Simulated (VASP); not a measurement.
# Gap, carriers and strain in PbS, part 3 of 9

Wanted: where the band edges of PbS lie, how heavy the carriers are and how strain moves the gap. The start is a computed cell from the Materials Project.

VASP 6.6.1, plane waves and PAW; the level of theory is named at each step.

Still holding for the runs below: LASPH is switched on together with spin-orbit coupling, so the change from the scalar run holds both.

So far, least gap on mesh and path (eV): step 3 (bands on a dense mesh, LDA) 0.305; step 5 (bands with spin-orbit coupling, LDA, spin-orbit coupling) 0.0590.

### Step 6. Effective masses with spin-orbit coupling

Level of this step: LDA, spin-orbit coupling; plane waves and PAW (Pb_d, S) (VASP).

The masses are taken again with the coupling, at the edges of the step before.

INCAR reads:

```
SYSTEM = PbS
PREC = Accurate
ENCUT = 400
EDIFF = 1E-08
NELM = 100
ISMEAR = 0
SIGMA = 0.02
LREAL = .FALSE.
ALGO = Normal
GGA = CA
LNONCOLLINEAR = .TRUE.
MAGMOM = 0 0 0 0 0 0
NBANDS = 32
GGA_COMPAT = .FALSE.
LASPH = .TRUE.
LSORBIT = .TRUE.
LORBIT = 11
LWAVE = .FALSE.
LCHARG = .FALSE.
KPAR = 4
```

POSCAR reads:

```
PbS
1.0
    2.1126620170      1.2197459840      3.4519160000
   -2.1126620170      1.2197459840      3.4519160000
    0.0000000000     -2.4394919680      3.4519160000
Pb S
1 1
Direct
    0.0194340000      0.0194340000      0.0194340000
    0.5249640000      0.5249640000      0.5249640000
```

KPOINTS reads:

```
Automatic mesh
0
Gamma
8 8 8
0 0 0
```

KPOINTS_OPT reads:

```
points round the band edges
26
Reciprocal
  0.5083364800   0.5083364800   0.4833270500 1
  0.5083364800   0.5083364800   0.4833270500 1
  0.5056465552   0.5110264048   0.4833270500 1
  0.5110264048   0.5056465552   0.4833270500 1
  0.5067834512   0.5067834512   0.4864331076 1
  0.5098895088   0.5098895088   0.4802209924 1
  0.5039413640   0.5039413640   0.4789319340 1
  0.5127315960   0.5127315960   0.4877221660 1
  0.4982492619   0.5184236981   0.4833270500 1
  0.5184236981   0.4982492619   0.4833270500 1
  0.5025126219   0.5025126219   0.4949747662 1
  0.5141603381   0.5141603381   0.4716793338 1
  0.4918547952   0.4918547952   0.4668453652 1
  0.5248181648   0.5248181648   0.4998087348 1
  0.5056465552   0.5110264048   0.4833270500 1
  0.5110264048   0.5056465552   0.4833270500 1
  0.5067834512   0.5067834512   0.4864331076 1
  0.5098895088   0.5098895088   0.4802209924 1
  0.5039413640   0.5039413640   0.4789319340 1
  0.5127315960   0.5127315960   0.4877221660 1
  0.4982492619   0.5184236981   0.4833270500 1
  0.5184236981   0.4982492619   0.4833270500 1
  0.5025126219   0.5025126219   0.4949747662 1
  0.5141603381   0.5141603381   0.4716793338 1
  0.4918547952   0.4918547952   0.4668453652 1
  0.5248181648   0.5248181648   0.4998087348 1
```

Potentials, in the order of the species: Pb_d and S (LDA family, release 64).

Launch:

```
mpirun -np 4 vasp_ncl
```

The log of the run:

```text
[... set-up lines as in an earlier step ...]
 entering main loop
       N       E                     dE             d eps       ncg     rms          rms(c)
[... 12 cycles as in an earlier step ...]
DAV:  13    -0.103536752770E+02    0.30116E-06   -0.17133E-06 11176   0.169E-02    0.255E-03
DAV:  14    -0.103536752964E+02   -0.19409E-07   -0.19232E-07  9832   0.330E-03    0.839E-04
DAV:  15    -0.103536752989E+02   -0.24779E-08   -0.11915E-08  7832   0.818E-04
   1 F= -.10353675E+02 E0= -.10353675E+02  d E =-.143763E-06  mag=    -0.0000    -0.0000    -0.0000
 Start KPOINTS_OPT (optional k-point list driver)
k-point batch [1-26\26]
       N       E                     dE             ncg
DAV:   1     0.280140135206E+04   -0.10100E+05     1664
DAV:   2    -0.186704803948E+04   -0.46684E+04     1768
DAV:   3    -0.235981274495E+04   -0.49276E+03     2056
DAV:   4    -0.238153216230E+04   -0.21719E+02     1992
DAV:   5    -0.238260273542E+04   -0.10706E+01     2496
DAV:   6    -0.238263204561E+04   -0.29310E-01     2288
DAV:   7    -0.238263252895E+04   -0.48334E-03     2480
DAV:   8    -0.238263253675E+04   -0.78020E-05     2288
DAV:   9    -0.238263253690E+04   -0.14127E-06     2288
DAV:  10    -0.238263253690E+04   -0.29750E-08     1384
```

Wall time 58 s (4 MPI ranks of AMD EPYC 9R45, shared host); peak memory 1.7 GiB.

From OUTCAR (step 6):

```text
   NELECT =      20.0000    total number of electrons

 E-fermi :   5.2205

 k-point     1 :       0.0000    0.0000    0.0000
  band No.  band energies     occupation
    ...
     16       2.9396      1.00000
     17       3.2821      1.00000
     18       3.2821      1.00000
     19       3.2848      1.00000
     20       3.2848      1.00000
     21       8.7305      0.00000
     22       8.7305      0.00000
     23      10.9865      0.00000
     24      10.9865      0.00000
     25      11.0107      0.00000
    ...

  Total       -1.3241939     -1.3241939     -1.3153105      0.0000000     -0.0000000      0.0000000
  in kB      -39.7512945    -39.7512945    -39.4846200      0.0000000     -0.0000000      0.0000000
  external PRESSURE =     -39.6624030 kB  Pullay stress =       0.0000000 kB

 POSITION                                       TOTAL-FORCE (eV/Angst)
 -----------------------------------------------------------------------------------
      0.00000      0.00000      0.20125         0.000000      0.000000     -0.019287
      0.00000      0.00000      5.43639         0.000000      0.000000      0.019287
 -----------------------------------------------------------------------------------
    total drift:                               -0.000000      0.000000      0.000412

  FREE ENERGIE OF THE ION-ELECTRON SYSTEM (eV)
  ---------------------------------------------------
  free  energy   TOTEN  =       -10.3536752989 eV

  energy  without entropy=      -10.3536751551  energy(sigma->0) =      -10.35367523

 Spin-Orbit-Coupling matrix elements
 Ion:    1  E_soc:     -0.8264628
 Ion:    2  E_soc:     -0.0043336

 magnetization (x)
# of ion       s       p       d       tot
------------------------------------------
    1        0.000  -0.000   0.000  -0.000
    2        0.000   0.000   0.000   0.000
--------------------------------------------------
tot          0.000  -0.000   0.000  -0.000

 magnetization (y)
# of ion       s       p       d       tot
------------------------------------------
    1        0.000   0.000  -0.000   0.000
    2        0.000   0.000   0.000   0.000
--------------------------------------------------
tot          0.000   0.000  -0.000   0.000

[... 10 parts as in an earlier step ...]

[... 8 further parts left out ...]
```

This step gave:

```yaml
scf_cycles: 15
fermi_energy: 5.221 eV
pressure: -3.966 GPa
```

The spin moment in the PAW sphere vanishes on all atoms.

On-site spin-orbit energy by atom:

| atom | on-site spin-orbit energy (eV) |
| --- | --- |
| Pb1 | -0.826 |
| S2 | -0.004 |

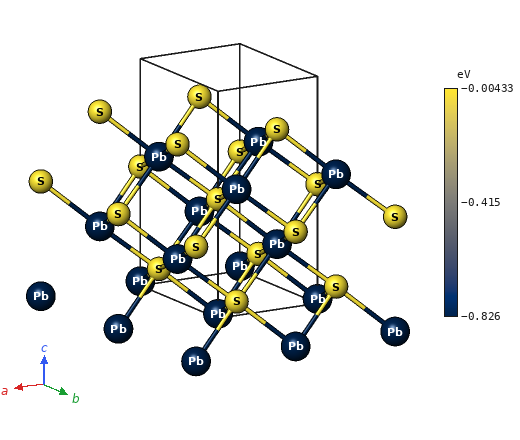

Atoms coloured by on-site spin-orbit energy. Bonds to atoms that aren't drawn are left out. 2×2×1 conventional cells are drawn. Some periodic images of atoms are drawn too.

Central differences; holes have negative curvature. Effective masses along the Cartesian axes:

| edge | band from the gap | direction | step (Å⁻¹) | mass (electron masses) |
| --- | --- | --- | --- | --- |
| VBM | -1 | x | 0.008 | -0.3563 |
| VBM | -1 | y | 0.008 | -0.02262 |
| VBM | -1 | z | 0.008 | -0.04135 |
| VBM | -1 | x | 0.03 | -0.1586 |
| VBM | -1 | y | 0.03 | -0.04442 |
| VBM | -1 | z | 0.03 | -0.06897 |
| CBM | 1 | x | 0.008 | 0.8548 |
| CBM | 1 | y | 0.008 | 0.02222 |
| CBM | 1 | z | 0.008 | 0.03987 |
| CBM | 1 | x | 0.03 | 0.2041 |
| CBM | 1 | y | 0.03 | 0.04292 |
| CBM | 1 | z | 0.03 | 0.06491 |

(Part 3 of 9 ends here.)

[Lines on the potential files, build, host, timing and source positions are cut from VASP's logs without a mark.]

[Logs are printed without paths, hosts, clocks, repeated set-up lines and the standing remarks that a program may print on its own settings, such as how far it seeks lower states.]

[Hosts, paths, dates, database ids (printed as entryN), source tags and the programs' standing remarks are cut or masked in the printed files.]

[In band tables of VASP the shares of atoms and orbitals are scaled to a sum of 1 inside the atoms' spheres.]
